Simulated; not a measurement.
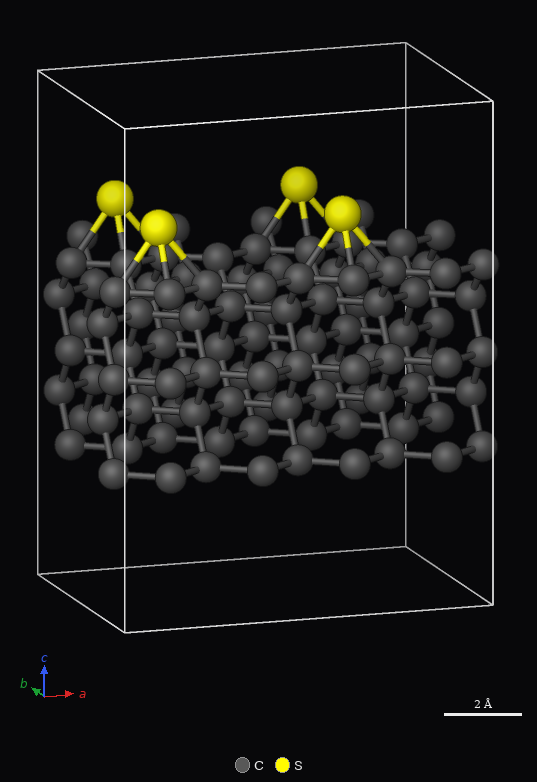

**Figure 1.** The starting structure (ball-and-stick view of the 2 × 2 repeat of the cell, with the vacuum cut short, seen slightly off an axis). An atom can appear more than once, as a periodic image. Near neighbours in the periodic cell (some may lie outside the picture): C has 3 C at 1.44 to 1.55 Å; C has 4 C at 1.48 to 1.60 Å; C has 3 C at 1.44 to 1.48 Å and 1 S at 1.81 to 2.03 Å; S has 3 C at 1.81 to 2.03 Å.

## Geometry relaxation of C20S (part 1 of 4)

System: C20S (slab, 21 atoms in the cell).
Method: DFT PBE, scalar-relativistic, plane waves, PAW, PAW set soft_1, spin-polarised.

The structure derives from an entry of the Crystallography Open Database. The input holds or restrains some coordinates. Forces given for the steps count only the free coordinates.

Input:
```yaml
crystal:
  lattice:
    - [5.0509324483, 0.0, 0.0]
    - [0.0, 3.5715485855, 0.0]
    - [0.0, 0.0, 20.3790411838]
  atoms:
    - { symbol: C, position: [0.25, 0.0, 0.1962800882] }
    - { symbol: C, position: [0.75, 0.0, 0.1962800882] }
    - { symbol: C, position: [0.0, 0.25, 0.1962800882] }
    - { symbol: C, position: [0.5, 0.25, 0.1962800882] }
    - { symbol: C, position: [0.0, 0.5, 0.2582424298] }
    - { symbol: C, position: [0.5, 0.5, 0.2582424298] }
    - { symbol: C, position: [0.25, 0.75, 0.2582424298] }
    - { symbol: C, position: [0.75, 0.75, 0.2582424298] }
    - { symbol: C, position: [0.25, 0.0024640196, 0.3199149154] }
    - { symbol: C, position: [0.75, 0.0024640196, 0.3199149154] }
    - { symbol: C, position: [0.0, 0.2475359804, 0.3199149154] }
    - { symbol: C, position: [0.5, 0.2475359804, 0.3199149154] }
    - { symbol: C, position: [0.0, 0.5097084332, 0.3835991953] }
    - { symbol: C, position: [0.5, 0.5097084332, 0.3835991953] }
    - { symbol: C, position: [0.25, 0.7402915668, 0.3835991953] }
    - { symbol: C, position: [0.75, 0.7402915668, 0.3835991953] }
    - { symbol: C, position: [0.25, 0.029493191, 0.4356947466] }
    - { symbol: C, position: [0.75, 0.029493191, 0.4356947466] }
    - { symbol: C, position: [0.0, 0.220506809, 0.4356947466] }
    - { symbol: C, position: [0.5, 0.220506809, 0.4356947466] }
    - { symbol: S, position: [0.25, 0.279493191, 0.5130942037], spin: 2.0 }
basis:
  ecutwfc: 420
kpoints:
  mp_grid: { grid: [5, 8, 1] }
hamiltonian:
  xc: pbe
  pseudopotentials: { kind: paw, paw: { folder: soft_1 } }
scf:
  occupations: { method: gaussian, width: 0.05 }
output:
  forces: true
  eigenvalues: true
  populations: true
  write_density: true
  write_potential: true
  elf: true
  volumetric_format: npy
magnetization:
  spin_polarized: true
relax:
  adjacent_minimum: "off"
  f_tol: 0.025
  max_steps: 16
  constraints:
    - { sites: [0, 1, 2, 3, 4, 5, 6, 7, 8, 9, 10, 11, 12, 13, 14, 15, 16, 17, 18, 19] }
    - { sites: [20], fix: xy }
efield:
  axis: 3
  dipole_correction: true
  ramp_width: 0.04
```

Machine: 2 threads of Intel Xeon @ 2.50GHz (Skylake/Cascade Lake), 12 GiB of memory available, shared host.

Command:
```bash
dft run input.yaml --threads 2 --pin off --max-ram 6144MiB --backend cpu --events-out ev --progress --plain --runs-dir out
```

The program's output:
```
Engine: dft, x86_64-unknown-linux-gnu
Pseudopotentials: kind: paw
Pseudopotential: C, paw, valence charge 4, recommended cutoff 420 eV (normal), [file]
Pseudopotential: S, paw, valence charge 6, recommended cutoff 420 eV (normal), [file]
Functional definition: PBE
  parameter kappa = 0.804
  parameter beta = 0.06672455060314922
  exchange = pbe_x(kappa = kappa, mu = beta*pi^2/3)
  correlation = pbe_c(beta = beta)
Crystal: 21 atoms, lattice volume = 367.631 Å³
Basis set: ecut = 420 eV, 7175 PW (Γ), exchange–correlation on 72×48×288 points (8 copies of the dense FFT grid, shifted against one another)
Bands: 65, of which v1, the nominal top of the filled ones, is band 43 counted from 1 (42 counted from 0)
Symmetry: 2 space group operations
k-points: 15 of 40 (time reversal used)
Non-local potential: C, projectors of the file, l = 0: 2, l = 1: 2, l = 2: 1
Non-local potential: S, projectors of the file, l = 0: 2, l = 1: 2, l = 2: 1
PAW form: soft (Blöchl's): semilocal exchange-correlation on the pseudo side does not see the compensation charge
PAW one-centre angular grid: C, 110 points (default); XC on 64 Gauss nodes
PAW one-centre angular grid: S, 110 points (default); XC on 64 Gauss nodes
Initial density: superposition of atomic densities (neutral atoms: chi_scale 0, normalization atom)
Starting moments: Σ|m| = 2 μB on 1 of 21 sites
Initial wavefunctions: pseudopotential atomic-orbital guess
Functional: x = pbe(κ = 0.804, μ = 0.2195149727645171), c = pbe(β = 0.06672455060314922)
SCF iter   1: F=—  HF=-5912.133639 eV  |F-HF|=—  |Δ(HF+E_count)|=         —  Δρ=4.58e-2 (↑4.58e-2 ↓3.95e-2)  dr2=4.28e1  dr2_m=4.87e-1  M=0.475 μB ∫|m|=0.870 μB  β_m=0.30  ethr=3.10e-3  p=-0.000 e·Å  D=-1.41e-7 V/Å  ΔV_dip=0.00 eV  dr2_dipole=7.80e0  V_vac-E_F(+/−)=8.05/8.05 eV  ⟨swp⟩=8.7  Hψ=11938  notcnv=0  defer=234
efield: sawtooth ramp at fractional position 0.8347 (placed from the atoms, in the widest stretch of the axis that holds none; the zero of the levels goes with the place), width 0.0400; the density the first Hamiltonian is built on has a dipole p = -0.000 e·Å; the dipole correction subtracts the counter field D = -1.41e-7 V/Å, which shifts the + side's vacuum level by +0.00 eV against the − side's; the planar-averaged density in the ramp window peaks in size at 2.7e-7 e/Å³
preconditioner: auto → LDOS  [metal: Δε(μ)=0.003 eV  Ē_g=15.656 eV  σ=0.050 eV  W_gap=0.04  n_scr=48 (ndim 8)  ℏωp=18.0 eV  f_vac=0.547  D(μ)=3.88/eV (n_scr^D=14)]
spin=Collinear: LDOS preconditioning applied to the charge; magnetization (m = ρ↑ − ρ↓) channel mixes plain (no charge-response kernel on spin).
SCF iter   2: F=—  HF=-5906.668870 eV  |F-HF|=—  |Δ(HF+E_count)|=    5.46e0  Δρ=2.92e-2 (↑2.92e-2 ↓2.67e-2)  dr2=1.22e1  dr2_m=3.09e-1  M=0.113 μB ∫|m|=0.591 μB  β_m=0.30  ethr=3.10e-3  p=0.144 e·Å  D=7.10e-2 V/Å  ΔV_dip=-1.45 eV  dr2_dipole=9.05e-1  V_vac-E_F(+/−)=6.16/7.61 eV  ⟨swp⟩=4.4  Hψ=4034  notcnv=0  defer=492  κ⁻¹=1.0e0(r=1)
SCF iter   3: F=—  HF=-5904.418352 eV  |F-HF|=—  |Δ(HF+E_count)|=    2.25e0  Δρ=1.45e-2 (↑1.45e-2 ↓1.39e-2)  dr2=2.16e0  dr2_m=1.89e-1  M=0.016 μB ∫|m|=0.426 μB  β_m=0.30  ethr=3.10e-3  p=0.228 e·Å  D=1.12e-1 V/Å  ΔV_dip=-2.29 eV  dr2_dipole=9.85e-3  V_vac-E_F(+/−)=4.66/6.94 eV  ⟨swp⟩=4.0  Hψ=3254  notcnv=0  defer=497  κ⁻¹=4.0e-2(r=2)
SCF iter   4: F=—  HF=-5904.093610 eV  |F-HF|=—  |Δ(HF+E_count)|=   3.25e-1  Δρ=7.00e-3 (↑6.35e-3 ↓7.00e-3)  dr2=2.77e-1  dr2_m=1.08e-1  M=0.024 μB ∫|m|=0.328 μB  β_m=0.30  ethr=2.51e-3  p=0.253 e·Å  D=1.25e-1 V/Å  ΔV_dip=-2.54 eV  dr2_dipole=1.11e-1  V_vac-E_F(+/−)=3.91/6.45 eV  ⟨swp⟩=3.2  Hψ=3508  notcnv=0  defer=502  κ⁻¹=5.7e-3(r=3)
SCF iter   5: F=—  HF=-5904.153439 eV  |F-HF|=—  |Δ(HF+E_count)|=   5.98e-2  Δρ=5.21e-3 (↑4.69e-3 ↓5.21e-3)  dr2=1.50e-1  dr2_m=6.14e-2  M=0.013 μB ∫|m|=0.270 μB  β_m=0.30  ethr=3.22e-4  p=0.240 e·Å  D=1.18e-1 V/Å  ΔV_dip=-2.41 eV  dr2_dipole=5.99e-2  V_vac-E_F(+/−)=4.01/6.42 eV  ⟨swp⟩=2.1  Hψ=1867  notcnv=0  defer=502  κ⁻¹=7.0e-4(r=4)
SCF iter   6: F=—  HF=-5904.196894 eV  |F-HF|=—  |Δ(HF+E_count)|=   4.35e-2  Δρ=3.35e-3 (↑3.31e-3 ↓3.35e-3)  dr2=1.33e-2  dr2_m=3.54e-2  M=0.006 μB ∫|m|=0.224 μB  β_m=0.30  ethr=1.75e-4  p=0.212 e·Å  D=1.04e-1 V/Å  ΔV_dip=-2.13 eV  dr2_dipole=2.82e-3  V_vac-E_F(+/−)=4.14/6.27 eV  ⟨swp⟩=3.0  Hψ=2862  notcnv=0  defer=502  κ⁻¹=3.1e-5(r=5)
SCF iter   7: F=—  HF=-5904.215991 eV  |F-HF|=—  |Δ(HF+E_count)|=   1.91e-2  Δρ=2.51e-3 (↑2.51e-3 ↓2.50e-3)  dr2=2.74e-3  dr2_m=2.07e-2  M=0.001 μB ∫|m|=0.192 μB  β_m=0.30  ethr=1.55e-5  p=0.203 e·Å  D=9.97e-2 V/Å  ΔV_dip=-2.03 eV  dr2_dipole=5.09e-4  V_vac-E_F(+/−)=4.16/6.19 eV  ⟨swp⟩=2.4  Hψ=3217  notcnv=0  defer=503
Mixer restart at iter 7: flushing history
spin-set hold released at iteration 7 (site moments contracting): the magnetisation degrees of freedom join the quasi-Newton model from the next iteration; the mixer history was flushed
SCF iter   8: F=—  HF=-5904.227110 eV  |F-HF|=—  |Δ(HF+E_count)|=   1.11e-2  Δρ=1.93e-3 (↑1.93e-3 ↓1.91e-3)  dr2=1.36e-3  dr2_m=1.23e-2  M=-0.002 μB ∫|m|=0.171 μB  β_m=0.65  ethr=3.19e-6  p=0.199 e·Å  D=9.81e-2 V/Å  ΔV_dip=-2.00 eV  dr2_dipole=2.64e-4  V_vac-E_F(+/−)=4.17/6.17 eV  ⟨swp⟩=2.1  Hψ=2467  notcnv=0  defer=503
density mixer auto → msr1: a metal under ldos (density of states about μ 0.77 of a free-electron gas's, 48 screened modes)
SCF iter   9: F=—  HF=-5904.244611 eV  |F-HF|=—  |Δ(HF+E_count)|=   1.75e-2  Δρ=6.05e-4 (↑5.34e-4 ↓6.05e-4)  dr2=1.50e-3  dr2_m=9.14e-4  M=-0.008 μB ∫|m|=0.148 μB  β_m=0.61  ethr=1.58e-6  p=0.192 e·Å  D=9.43e-2 V/Å  ΔV_dip=-1.92 eV  dr2_dipole=5.08e-5  V_vac-E_F(+/−)=4.18/6.10 eV  ⟨swp⟩=3.2  Hψ=4018  notcnv=0  defer=503
SCF iter  10: F=—  HF=-5904.245416 eV  |F-HF|=—  |Δ(HF+E_count)|=   8.06e-4  Δρ=7.28e-4 (↑7.28e-4 ↓6.33e-4)  dr2=1.45e-4  dr2_m=1.55e-3  M=-0.006 μB ∫|m|=0.193 μB  β_m=0.80  ethr=1.58e-6  p=0.189 e·Å  D=9.30e-2 V/Å  ΔV_dip=-1.89 eV  dr2_dipole=2.42e-5  V_vac-E_F(+/−)=4.20/6.09 eV  ⟨swp⟩=2.1  Hψ=2792  notcnv=0  defer=503
SCF iter  11: F=—  HF=-5904.247359 eV  |F-HF|=—  |Δ(HF+E_count)|=   1.94e-3  Δρ=1.04e-3 (↑1.04e-3 ↓8.94e-4)  dr2=1.28e-4  dr2_m=3.15e-3  M=0.000 μB ∫|m|=0.270 μB  β_m=0.35  ethr=1.69e-7  p=0.189 e·Å  D=9.32e-2 V/Å  ΔV_dip=-1.90 eV  dr2_dipole=2.55e-6  V_vac-E_F(+/−)=4.19/6.09 eV  ⟨swp⟩=3.2  Hψ=3256  notcnv=0  defer=503
SCF iter  12: F=-5904.270721 eV  HF=-5904.257563 eV  |F-HF|=1.32e-2  |Δ(HF+E_count)|=   1.02e-2  Δρ=1.87e-3 (↑1.87e-3 ↓1.86e-3)  dr2=1.97e-4  dr2_m=1.17e-2  M=0.045 μB ∫|m|=0.515 μB  β_m=0.32  ethr=1.48e-7  p=0.188 e·Å  D=9.26e-2 V/Å  ΔV_dip=-1.89 eV  dr2_dipole=2.54e-5  V_vac-E_F(+/−)=4.21/6.10 eV  ⟨swp⟩=3.7  Hψ=3907  notcnv=0  defer=503  recentre
SCF iter  13: F=-5904.271042 eV  HF=-5904.257628 eV  |F-HF|=1.34e-2  |Δ(HF+E_count)|=   6.51e-5  Δρ=1.92e-3 (↑1.92e-3 ↓1.84e-3)  dr2=1.18e-4  dr2_m=1.19e-2  M=0.051 μB ∫|m|=0.518 μB  β_m=0.17  ethr=1.48e-7  p=0.189 e·Å  D=9.30e-2 V/Å  ΔV_dip=-1.90 eV  dr2_dipole=5.98e-6  V_vac-E_F(+/−)=4.20/6.10 eV  ⟨swp⟩=2.4  Hψ=2408  notcnv=0  defer=503
SCF iter  14: F=-5904.299602 eV  HF=-5904.273978 eV  |F-HF|=2.56e-2  |Δ(HF+E_count)|=   1.63e-2  Δρ=2.61e-3 (↑2.57e-3 ↓2.61e-3)  dr2=1.64e-4  dr2_m=2.26e-2  M=0.095 μB ∫|m|=0.743 μB  β_m=0.23  ethr=1.37e-7  p=0.189 e·Å  D=9.30e-2 V/Å  ΔV_dip=-1.89 eV  dr2_dipole=1.39e-5  V_vac-E_F(+/−)=4.21/6.11 eV  ⟨swp⟩=3.8  Hψ=3855  notcnv=0  defer=503
SCF iter  15: F=-5904.366014 eV  HF=-5904.318996 eV  |F-HF|=4.70e-2  |Δ(HF+E_count)|=   4.50e-2  Δρ=3.91e-3 (↑3.35e-3 ↓3.91e-3)  dr2=3.87e-3  dr2_m=4.42e-2  M=0.074 μB ∫|m|=1.145 μB  β_m=0.36  ethr=1.37e-7  p=0.189 e·Å  D=9.29e-2 V/Å  ΔV_dip=-1.89 eV  dr2_dipole=7.14e-4  V_vac-E_F(+/−)=4.20/6.09 eV  ⟨swp⟩=4.6  Hψ=5078  notcnv=0  defer=503
SCF iter  16: F=-5904.429081 eV  HF=-5904.434367 eV  |F-HF|=5.29e-3  |Δ(HF+E_count)|=   1.15e-1  Δρ=4.71e-3 (↑3.55e-3 ↓4.71e-3)  dr2=5.64e-2  dr2_m=5.58e-2  M=0.016 μB ∫|m|=1.722 μB  β_m=0.46  ethr=1.37e-7  p=0.188 e·Å  D=9.24e-2 V/Å  ΔV_dip=-1.88 eV  dr2_dipole=1.89e-2  V_vac-E_F(+/−)=4.12/6.00 eV  ⟨swp⟩=5.6  Hψ=5689  notcnv=0  defer=503
SCF iter  17: F=-5904.424293 eV  HF=-5904.610231 eV  |F-HF|=1.86e-1  |Δ(HF+E_count)|=   1.76e-1  Δρ=3.28e-3 (↑2.31e-3 ↓3.28e-3)  dr2=1.59e-1  dr2_m=2.10e-2  M=0.000 μB ∫|m|=2.445 μB  β_m=0.54  ethr=1.37e-7  p=0.187 e·Å  D=9.19e-2 V/Å  ΔV_dip=-1.87 eV  dr2_dipole=5.97e-2  V_vac-E_F(+/−)=3.97/5.84 eV  ⟨swp⟩=6.0  Hψ=7073  notcnv=0  defer=505
SCF iter  18: F=-5904.236642 eV  HF=-5904.526447 eV  |F-HF|=2.90e-1  |Δ(HF+E_count)|=   8.38e-2  Δρ=4.95e-3 (↑4.95e-3 ↓4.65e-3)  dr2=2.86e-1  dr2_m=6.62e-2  M=0.000 μB ∫|m|=3.034 μB  β_m=0.76  ethr=1.37e-7  p=0.183 e·Å  D=8.99e-2 V/Å  ΔV_dip=-1.83 eV  dr2_dipole=1.11e-1  V_vac-E_F(+/−)=3.84/5.67 eV  ⟨swp⟩=6.0  Hψ=7558  notcnv=0  defer=510  recentre
SCF iter  19: F=-5904.450694 eV  HF=-5904.528149 eV  |F-HF|=7.75e-2  |Δ(HF+E_count)|=   1.70e-3  Δρ=4.24e-3 (↑2.93e-3 ↓4.24e-3)  dr2=1.24e-1  dr2_m=3.56e-2  M=0.001 μB ∫|m|=2.065 μB  β_m=0.66  ethr=1.37e-7  p=0.150 e·Å  D=7.38e-2 V/Å  ΔV_dip=-1.50 eV  dr2_dipole=1.30e-2  V_vac-E_F(+/−)=4.10/5.60 eV  ⟨swp⟩=6.5  Hψ=8070  notcnv=0  defer=511
SCF iter  20: F=-5904.434337 eV  HF=-5904.433235 eV  |F-HF|=1.10e-3  |Δ(HF+E_count)|=   9.49e-2  Δρ=4.48e-3 (↑3.59e-3 ↓4.48e-3)  dr2=5.16e-2  dr2_m=5.27e-2  M=0.014 μB ∫|m|=1.726 μB  β_m=0.66  ethr=1.37e-7  p=0.180 e·Å  D=8.86e-2 V/Å  ΔV_dip=-1.81 eV  dr2_dipole=1.61e-2  V_vac-E_F(+/−)=4.11/5.92 eV  ⟨swp⟩=5.8  Hψ=6461  notcnv=0  defer=507  recentre
SCF iter  21: F=-5904.482652 eV  HF=-5904.490044 eV  |F-HF|=7.39e-3  |Δ(HF+E_count)|=   5.68e-2  Δρ=3.70e-3 (↑3.54e-3 ↓3.70e-3)  dr2=5.28e-2  dr2_m=4.15e-2  M=0.001 μB ∫|m|=1.960 μB  β_m=0.83  ethr=1.37e-7  p=0.166 e·Å  D=8.18e-2 V/Å  ΔV_dip=-1.67 eV  dr2_dipole=1.20e-2  V_vac-E_F(+/−)=4.12/5.79 eV  ⟨swp⟩=4.4  Hψ=5278  notcnv=0  defer=507
SCF iter  22: F=-5904.535638 eV  HF=-5904.529032 eV  |F-HF|=6.61e-3  |Δ(HF+E_count)|=   3.90e-2  Δρ=3.31e-3 (↑2.78e-3 ↓3.31e-3)  dr2=2.63e-2  dr2_m=3.01e-2  M=0.000 μB ∫|m|=2.131 μB  β_m=0.60  ethr=1.37e-7  p=0.162 e·Å  D=7.98e-2 V/Å  ΔV_dip=-1.63 eV  dr2_dipole=9.33e-3  V_vac-E_F(+/−)=4.08/5.70 eV  ⟨swp⟩=4.6  Hψ=5351  notcnv=0  defer=507
SCF iter  23: F=-5904.587921 eV  HF=-5904.583754 eV  |F-HF|=4.17e-3  |Δ(HF+E_count)|=   5.47e-2  Δρ=2.01e-3 (↑1.93e-3 ↓2.01e-3)  dr2=1.33e-2  dr2_m=1.22e-2  M=0.000 μB ∫|m|=2.393 μB  β_m=0.81  ethr=1.37e-7  p=0.142 e·Å  D=6.99e-2 V/Å  ΔV_dip=-1.42 eV  dr2_dipole=1.63e-3  V_vac-E_F(+/−)=4.11/5.53 eV  ⟨swp⟩=5.1  Hψ=6042  notcnv=0  defer=510
SCF iter  24: F=-5904.612409 eV  HF=-5904.615888 eV  |F-HF|=3.48e-3  |Δ(HF+E_count)|=   3.21e-2  Δρ=5.68e-4 (↑4.20e-4 ↓5.68e-4)  dr2=3.36e-3  dr2_m=6.66e-4  M=0.000 μB ∫|m|=2.726 μB  β_m=0.88  ethr=1.37e-7  p=0.126 e·Å  D=6.20e-2 V/Å  ΔV_dip=-1.26 eV  dr2_dipole=1.17e-3  V_vac-E_F(+/−)=4.02/5.28 eV  ⟨swp⟩=5.5  Hψ=6491  notcnv=0  defer=511
SCF iter  25: F=-5904.616275 eV  HF=-5904.616825 eV  |F-HF|=5.50e-4  |Δ(HF+E_count)|=   9.37e-4  Δρ=2.70e-4 (↑2.70e-4 ↓2.23e-4)  dr2=7.29e-4  dr2_m=1.35e-4  M=0.000 μB ∫|m|=2.690 μB  β_m=0.86  ethr=1.37e-7  p=0.121 e·Å  D=5.94e-2 V/Å  ΔV_dip=-1.21 eV  dr2_dipole=7.28e-5  V_vac-E_F(+/−)=4.07/5.28 eV  ⟨swp⟩=3.5  Hψ=4503  notcnv=0  defer=512
SCF iter  26: F=-5904.616407 eV  HF=-5904.616626 eV  |F-HF|=2.19e-4  |Δ(HF+E_count)|=   1.99e-4  Δρ=2.41e-4 (↑2.20e-4 ↓2.41e-4)  dr2=3.57e-4  dr2_m=1.50e-4  M=0.000 μB ∫|m|=2.665 μB  β_m=0.74  ethr=1.37e-7  p=0.123 e·Å  D=6.06e-2 V/Å  ΔV_dip=-1.24 eV  dr2_dipole=8.32e-5  V_vac-E_F(+/−)=4.07/5.30 eV  ⟨swp⟩=3.2  Hψ=3757  notcnv=0  defer=512
SCF iter  27: F=-5904.616868 eV  HF=-5904.616854 eV  |F-HF|=1.41e-5  |Δ(HF+E_count)|=   2.28e-4  Δρ=1.07e-4 (↑1.07e-4 ↓1.02e-4)  dr2=2.64e-5  dr2_m=3.52e-5  M=0.000 μB ∫|m|=2.681 μB  β_m=0.86  ethr=1.37e-7  p=0.123 e·Å  D=6.07e-2 V/Å  ΔV_dip=-1.24 eV  dr2_dipole=5.79e-6  V_vac-E_F(+/−)=4.06/5.29 eV  ⟨swp⟩=3.6  Hψ=3763  notcnv=0  defer=512
SCF iter  28: F=-5904.616920 eV  HF=-5904.616935 eV  |F-HF|=1.45e-5  |Δ(HF+E_count)|=   8.10e-5  Δρ=2.75e-5 (↑2.67e-5 ↓2.75e-5)  dr2=1.68e-5  dr2_m=1.13e-6  M=0.000 μB ∫|m|=2.695 μB  β_m=0.76  ethr=1.82e-8  p=0.123 e·Å  D=6.04e-2 V/Å  ΔV_dip=-1.23 eV  dr2_dipole=8.87e-7  V_vac-E_F(+/−)=4.06/5.29 eV  ⟨swp⟩=40.5  Hψ=32879  notcnv=0
SCF iter  29: F=-5904.616933 eV  HF=-5904.616933 eV  |F-HF|=3.70e-7  |Δ(HF+E_count)|=   1.47e-6  Δρ=1.39e-5 (↑1.14e-5 ↓1.39e-5)  dr2=1.24e-6  dr2_m=4.38e-7  M=0.000 μB ∫|m|=2.697 μB  ethr=1.82e-8  p=0.123 e·Å  D=6.05e-2 V/Å  ΔV_dip=-1.23 eV  dr2_dipole=7.42e-8  V_vac-E_F(+/−)=4.05/5.29 eV  ⟨swp⟩=18.6  Hψ=19508  notcnv=0
at 8 of the mixer's solves, the last at iteration 18, it left a direction of its history that read negative out of its fit and stepped the other way along it
SCF 1 converged in 29 iterations: F = -5904.616933 eV  dr2 = 1.24e-6
  greatest PAW one-centre occupation: 0.875 electrons in one spin orbital (limit 2), on the S atom at site 20 (counted from 0), in its partial waves of l = 0
relax step   1: F+E_penalty+E_count = -5904.61693298 eV  Δ(F+E_penalty+E_count) = +0.000e0 eV  max|allowed force component| = 1.518e0 eV/Å  Δτ_max = 0.0000 Å  (29 SCF iters, dr2 threshold 1.56e-5 eV, accepted)
Initial density: handed on by an earlier stage of this run
Starting moments: Σ|m| = 2 μB on 1 of 21 sites; this step starts from the density that it was given
Initial wavefunctions: those handed on with the density
iter 1 solved again at ethr=1.09e-5 eV; its pass at ethr=3.10e-3 eV (dr2=9.40e-3 eV) is discarded
```

The PBE relaxation behind this (21 atoms in its input) needed 5.2 min of wall time on 2 threads of Intel Xeon Platinum 8175M (Skylake/Cascade Lake). The machine was shared, so the time is rough. The program was a development build.
